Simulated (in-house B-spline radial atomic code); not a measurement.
**U⁵⁹⁺: excited configurations**

Wanted: excitation energies of U⁵⁹⁺ as differences of total energies (ΔSCF).

Method: Dirac-Hartree-Fock, average of configuration, Fermi nucleus, basis-set limit. Code: in-house B-spline radial atomic code version 1.

### Step 1. What is computed

| Item | Value |
| --- | --- |
| element | uranium (Z = 92) |
| charge | +59 |
| electrons | 33 |
| configuration | [Ar] 3d10 4s2 4p3 |
| Hamiltonian | Dirac-Coulomb |
| nucleus | Fermi, rms radius 5.857 fm |

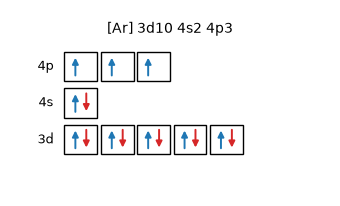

The shells outside the core, filled by Hund's rule for the drawing.

The boxes draw the filling by Hund's rule, which heavy ions in jj coupling don't follow; these runs average over all states of the configuration.

Input settings:

```ini
Z = 92
electrons = 33.0
configuration = [Ar] 3d10 4s2 4p3
hamiltonian = dirac
method = hf
spin_polarised = False
nucleus = fermi
rms_radius = 5.8571
mass_number = 238
atomic_mass = 238.050786936
speed_of_light = 137.035999084
```

The reference is known from an earlier run: -25187.853995 hartree in all. Up to eight levels, counted from the top:

```
orbital  occupation  energy (eV)  <r> (bohr)
  3s1/2           2     -8911.53      0.1446
  3p1/2           2     -8557.85      0.1358
  3p3/2           4     -7626.62      0.1527
  3d3/2           4     -7088.97      0.1315
  3d5/2           6     -6899.19      0.1366
  4s1/2           2     -4301.23      0.2885
  4p1/2           1     -4148.65      0.2832
  4p3/2           2     -3833.70      0.3072
```

### Step 2. [Ne] 3s2 3p5 3d10 4s2 4p3 5f1

The settings differ from step 1 so:

```diff
@@ -2,3 +2,3 @@
 electrons = 33.0
-configuration = [Ar] 3d10 4s2 4p3
+configuration = [Ne] 3s2 3p5 3d10 4s2 4p3 5f1
 hamiltonian = dirac
```

The program writes no log. Results of the run, from its result record (rounded, main fields):

```text
{
  "status": "converged",
  "scf [iteration, energy, orbital gradient]": [
    [1, -24828.4688009, 12.5],
    [2, -24970.5712594, 1.55],
    [3, -24972.2228426, 0.68],
    [4, -24972.5456251, 0.299],
    [5, -24972.6223919, 0.036],
    [6, -24972.6235177, 0.000227],
    [7, -24972.6235177, 6.26e-06],
    [8, -24972.6235177, 5.68e-08]
  ],
  "energy [hartree]": {"total": -24972.6235177, "kinetic": 31087.2552248, "nuclear": -59877.3046474, "coulomb": 4133.11220317, "exact_exchange": -315.686298314},
  "breit [hartree]": {"gaunt": 39.05963, "retardation": -3.959228, "frequency_dependence": -0.961523},
  "qed [hartree]": {"self_energy": 33.79999, "uehling": -8.443753, "wichmann_kroll": 0.4495836},
  "total_with_corrections [hartree]": -24912.643432,
  "orbitals [hartree, bohr; first row names the columns]": [
    ["name", "occ", "eps", "<r>"],
    ["1s1/2", 2.0, -4414.0992, 0.013656],
    ["2s1/2", 2.0, -938.03925, 0.056389],
    ["2p1/2", 2.0, -908.86564, 0.045747],
    ["2p3/2", 4.0, -767.34654, 0.055878],
    ["3s1/2", 2.0, -330.22791, 0.14417],
    ["3p1/2", 1.6667, -317.75837, 0.13526],
    ["3p3/2", 3.3333, -283.32999, 0.15197],
    ["3d3/2", 4.0, -263.76206, 0.13093],
    ["3d5/2", 6.0, -256.7328, 0.1359],
    ["4s1/2", 2.0, -159.56079, 0.28688],
    ["4p1/2", 1.0, -153.99058, 0.28153],
    ["4p3/2", 2.0, -142.24038, 0.30536],
    ["5f5/2", 0.42857, -76.49306, 0.48647],
    ["5f7/2", 0.57143, -76.118413, 0.48973]
  ],
  "sum_r [bohr^k]": {"-1": 650.9894, "1": 4.768932, "2": 1.168412},
  "energy_minus_base [hartree]": 215.230477,
  "energy_minus_base_with_corrections [hartree]": 214.637276
}
```

It took 0.65 s on 1 thread, shared host.

energy_minus_base is the energy less that of the reference run.

### Step 3. Run with [Ar] 3d10 4s2 4p2 8s1

The settings differ from step 2 so:

```diff
@@ -2,3 +2,3 @@
 electrons = 33.0
-configuration = [Ne] 3s2 3p5 3d10 4s2 4p3 5f1
+configuration = [Ar] 3d10 4s2 4p2 8s1
 hamiltonian = dirac
```

Results of the run:

```text
{
  "status": "converged",
  "scf [iteration, energy, orbital gradient]": [
    [1, -24933.9539479, 12.3],
    [2, -25073.859876, 1.46],
    [3, -25075.6271215, 0.64],
    [4, -25075.9688799, 0.282],
    [5, -25076.0489148, 0.0328],
    [6, -25076.0501927, 0.000153],
    [7, -25076.0501927, 5.6e-06],
    [8, -25076.0501927, 2.92e-08]
  ],
  "energy [hartree]": {"total": -25076.0501927, "kinetic": 31222.1743791, "nuclear": -60139.4778737, "coulomb": 4166.16189267, "exact_exchange": -324.908590781},
  "breit [hartree]": {"gaunt": 39.49972, "retardation": -4.011103, "frequency_dependence": -0.9782968},
  "qed [hartree]": {"self_energy": 33.85542, "uehling": -8.449854, "wichmann_kroll": 0.4499736},
  "total_with_corrections [hartree]": -25015.6489648,
  "orbitals [hartree, bohr; first row names the columns]": [
    ["name", "occ", "eps", "<r>"],
    ["1s1/2", 2.0, -4411.5369, 0.013657],
    ["2s1/2", 2.0, -936.39104, 0.056415],
    ["2p1/2", 2.0, -907.08901, 0.04574],
    ["2p3/2", 4.0, -765.72996, 0.055867],
    ["3s1/2", 2.0, -330.11548, 0.14444],
    ["3p1/2", 2.0, -317.12763, 0.13571],
    ["3p3/2", 4.0, -282.83911, 0.15253],
    ["3d3/2", 4.0, -263.19808, 0.13137],
    ["3d5/2", 6.0, -256.20347, 0.13638],
    ["4s1/2", 2.0, -159.84748, 0.28758],
    ["4p1/2", 0.66667, -154.45785, 0.28217],
    ["4p3/2", 1.3333, -142.79951, 0.30595],
    ["8s1/2", 1.0, -32.920996, 1.3676]
  ],
  "sum_r [bohr^k]": {"-1": 653.8392, "1": 5.508052, "2": 2.910538},
  "energy_minus_base [hartree]": 111.803802,
  "energy_minus_base_with_corrections [hartree]": 111.631743
}
```

Run time: 0.97 s. Hardware: 1 thread, shared host.

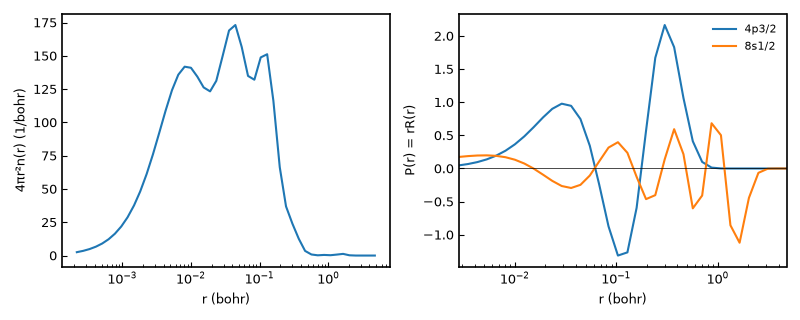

Radial density (left) and the radial functions of 4p3/2, 8s1/2 (right).

Clear maxima of the radial density (full grid of the record): 0.0081, 0.044, 0.13, 0.87, 1.6 bohr.

### Step 4. Run with [Ar] 3d10 4s2 4p2 8p1

The settings differ from step 3 so:

```diff
@@ -2,3 +2,3 @@
 electrons = 33.0
-configuration = [Ar] 3d10 4s2 4p2 8s1
+configuration = [Ar] 3d10 4s2 4p2 8p1
 hamiltonian = dirac
```

Results of the run:

```text
{
  "status": "converged",
  "scf [iteration, energy, orbital gradient]": [
    [1, -24932.6008061, 12.3],
    [2, -25072.5948545, 1.4],
    [3, -25074.2783479, 0.617],
    [4, -25074.6063088, 0.272],
    [5, -25074.6838538, 0.0313],
    [6, -25074.6850326, 0.000162],
    [7, -25074.6850326, 5.49e-06],
    [8, -25074.6850326, 4.56e-08]
  ],
  "energy [hartree]": {"total": -25074.6850327, "kinetic": 31218.5858161, "nuclear": -60133.9810142, "coulomb": 4165.59903557, "exact_exchange": -324.888870046},
  "breit [hartree]": {"gaunt": 39.50438, "retardation": -4.012376, "frequency_dependence": -0.9794798},
  "qed [hartree]": {"self_energy": 33.84154, "uehling": -8.445952, "wichmann_kroll": 0.4497825},
  "total_with_corrections [hartree]": -25014.2917912,
  "orbitals [hartree, bohr; first row names the columns]": [
    ["name", "occ", "eps", "<r>"],
    ["1s1/2", 2.0, -4411.5472, 0.013657],
    ["2s1/2", 2.0, -936.40036, 0.056416],
    ["2p1/2", 2.0, -907.10398, 0.04574],
    ["2p3/2", 4.0, -765.7456, 0.055867],
    ["3s1/2", 2.0, -330.1293, 0.14444],
    ["3p1/2", 2.0, -317.14754, 0.13571],
    ["3p3/2", 4.0, -282.85924, 0.15253],
    ["3d3/2", 4.0, -263.217, 0.13137],
    ["3d5/2", 6.0, -256.22254, 0.13638],
    ["4s1/2", 2.0, -159.86282, 0.2876],
    ["4p1/2", 0.66667, -154.47921, 0.28216],
    ["4p3/2", 1.3333, -142.82082, 0.30593],
    ["8p1/2", 0.33333, -32.318894, 1.3768],
    ["8p3/2", 0.66667, -31.174374, 1.428]
  ],
  "sum_r [bohr^k]": {"-1": 653.7793, "1": 5.551413, "2": 3.049539},
  "energy_minus_base [hartree]": 113.168962,
  "energy_minus_base_with_corrections [hartree]": 112.988917
}
```

Run time: 1.1 s. Hardware: 1 thread, shared host.

### Step 5. Configuration [Ne] 3s2 3p5 3d10 4s2 4p4

The settings differ from step 4 so:

```diff
@@ -2,3 +2,3 @@
 electrons = 33.0
-configuration = [Ar] 3d10 4s2 4p2 8p1
+configuration = [Ne] 3s2 3p5 3d10 4s2 4p4
 hamiltonian = dirac
```

Results of the run:

```text
{
  "status": "converged",
  "scf [iteration, energy, orbital gradient]": [
    [1, -24899.0285737, 12.4],
    [2, -25039.7618537, 1.57],
    [3, -25041.3809999, 0.689],
    [4, -25041.6979424, 0.304],
    [5, -25041.7735934, 0.0357],
    [6, -25041.7746769, 0.000239],
    [7, -25041.7746769, 6.45e-06],
    [8, -25041.7746769, 7.51e-08]
  ],
  "energy [hartree]": {"total": -25041.7746769, "kinetic": 31173.2228026, "nuclear": -60071.7272616, "coulomb": 4175.90160412, "exact_exchange": -319.171821998},
  "breit [hartree]": {"gaunt": 39.26611, "retardation": -3.989513, "frequency_dependence": -0.9705272},
  "qed [hartree]": {"self_energy": 33.82228, "uehling": -8.445157, "wichmann_kroll": 0.4497003},
  "total_with_corrections [hartree]": -24981.6064012,
  "orbitals [hartree, bohr; first row names the columns]": [
    ["name", "occ", "eps", "<r>"],
    ["1s1/2", 2.0, -4412.1116, 0.013656],
    ["2s1/2", 2.0, -936.49507, 0.056401],
    ["2p1/2", 2.0, -907.25216, 0.045757],
    ["2p3/2", 4.0, -765.81432, 0.055891],
    ["3s1/2", 2.0, -329.09126, 0.14424],
    ["3p1/2", 1.6667, -316.61367, 0.1352],
    ["3p3/2", 3.3333, -282.22792, 0.1519],
    ["3d3/2", 4.0, -262.56568, 0.13104],
    ["3d5/2", 6.0, -255.55209, 0.13602],
    ["4s1/2", 2.0, -159.03685, 0.28742],
    ["4p1/2", 1.3333, -153.25097, 0.28229],
    ["4p3/2", 2.6667, -141.54549, 0.30625]
  ],
  "sum_r [bohr^k]": {"-1": 653.1027, "1": 4.583547, "2": 1.000485},
  "energy_minus_base [hartree]": 146.079318,
  "energy_minus_base_with_corrections [hartree]": 145.674307
}
```

Wall time 0.44 s (1 thread, shared host).

### Step 6. Configuration [Ar] 3d9 4s2 4p3 8d1

The settings differ from step 5 so:

```diff
@@ -2,3 +2,3 @@
 electrons = 33.0
-configuration = [Ne] 3s2 3p5 3d10 4s2 4p4
+configuration = [Ar] 3d9 4s2 4p3 8d1
 hamiltonian = dirac
```

Results of the run:

```text
{
  "status": "converged",
  "scf [iteration, energy, orbital gradient]": [
    [1, -24822.1936335, 12.1],
    [2, -24959.9742609, 1.42],
    [3, -24961.5483734, 0.626],
    [4, -24961.8569739, 0.277],
    [5, -24961.9306042, 0.0311],
    [6, -24961.9316669, 0.000162],
    [7, -24961.9316669, 4.48e-06],
    [8, -24961.9316669, 4.69e-08]
  ],
  "energy [hartree]": {"total": -24961.9316669, "kinetic": 31120.8337418, "nuclear": -59845.2879202, "coulomb": 4079.17281876, "exact_exchange": -316.65030725},
  "breit [hartree]": {"gaunt": 39.36939, "retardation": -4.00104, "frequency_dependence": -0.9873824},
  "qed [hartree]": {"self_energy": 33.87732, "uehling": -8.451839, "wichmann_kroll": 0.4501308},
  "total_with_corrections [hartree]": -24901.6397272,
  "orbitals [hartree, bohr; first row names the columns]": [
    ["name", "occ", "eps", "<r>"],
    ["1s1/2", 2.0, -4414.8929, 0.013657],
    ["2s1/2", 2.0, -939.90559, 0.056399],
    ["2p1/2", 2.0, -910.62961, 0.045724],
    ["2p3/2", 4.0, -769.23187, 0.055835],
    ["3s1/2", 2.0, -332.32332, 0.14406],
    ["3p1/2", 2.0, -319.43064, 0.13529],
    ["3p3/2", 4.0, -284.90397, 0.15201],
    ["3d3/2", 3.6, -265.78395, 0.13077],
    ["3d5/2", 5.4, -258.7228, 0.13574],
    ["4s1/2", 2.0, -160.92102, 0.28643],
    ["4p1/2", 1.0, -155.37739, 0.2809],
    ["4p3/2", 2.0, -143.57945, 0.30459],
    ["8d3/2", 0.4, -30.351179, 1.4334],
    ["8d5/2", 0.6, -30.095963, 1.446]
  ],
  "sum_r [bohr^k]": {"-1": 650.6415, "1": 5.729304, "2": 3.226647},
  "energy_minus_base [hartree]": 225.922328,
  "energy_minus_base_with_corrections [hartree]": 225.640981
}
```

Wall time 0.58 s (1 thread, shared host).

### Step 7. All configurations in order

| net move | configuration | energy above the reference (eV) | with Breit, QED, recoil (eV) | largest <r> (bohr) |
| --- | --- | --- | --- | --- |
| 4p → 8s | [Ar] 3d10 4s2 4p2 8s1 | 3042.34 | 3037.65 | 1.37 |
| 4p → 8p | [Ar] 3d10 4s2 4p2 8p1 | 3079.48 | 3074.59 | 1.43 |
| 3p → 4p | [Ne] 3s2 3p5 3d10 4s2 4p4 | 3975.02 | 3964.00 | 0.306 |
| 3p → 5f | [Ne] 3s2 3p5 3d10 4s2 4p3 5f1 | 5856.72 | 5840.58 | 0.490 |
| 3d → 8d | [Ar] 3d9 4s2 4p3 8d1 | 6147.66 | 6140.00 | 1.45 |

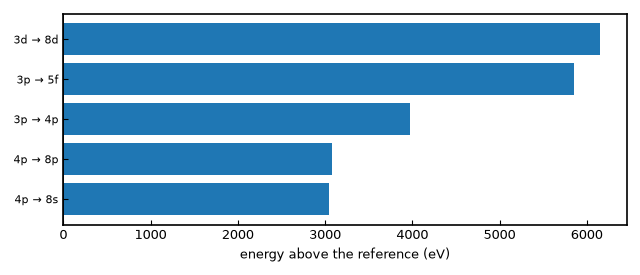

Energy of each configuration above the reference.

Quantum defects of the promoted electron, δ = n − ζ/√(−2ε) with ζ = 60 and ε its orbital energy in hartree:

| promotion | δ |
| --- | --- |
| 4p → 8s | 0.606 |
| 4p → 8p | 0.447 |
| 3p → 5f | 0.142 |
| 3d → 8d | 0.279 |

**Reading.** At the bottom stands 4p → 8s (3042.34 eV), at the top 3d → 8d (6147.66 eV). 3 of them lie more than 2 % above the ionisation threshold that Koopmans' theorem gives (3833.70 eV), where such states can decay by emitting an electron. Of those tabulated, the defect is largest for 8s (0.61) and least for 5f (0.14). Two partly filled shells share a symmetry and can mix in the average, which may lower the energy, for: 4p → 8p; 3p → 4p; 3p → 5f; 3d → 8d. These are averages over configurations, without correlation, not spectroscopic levels.
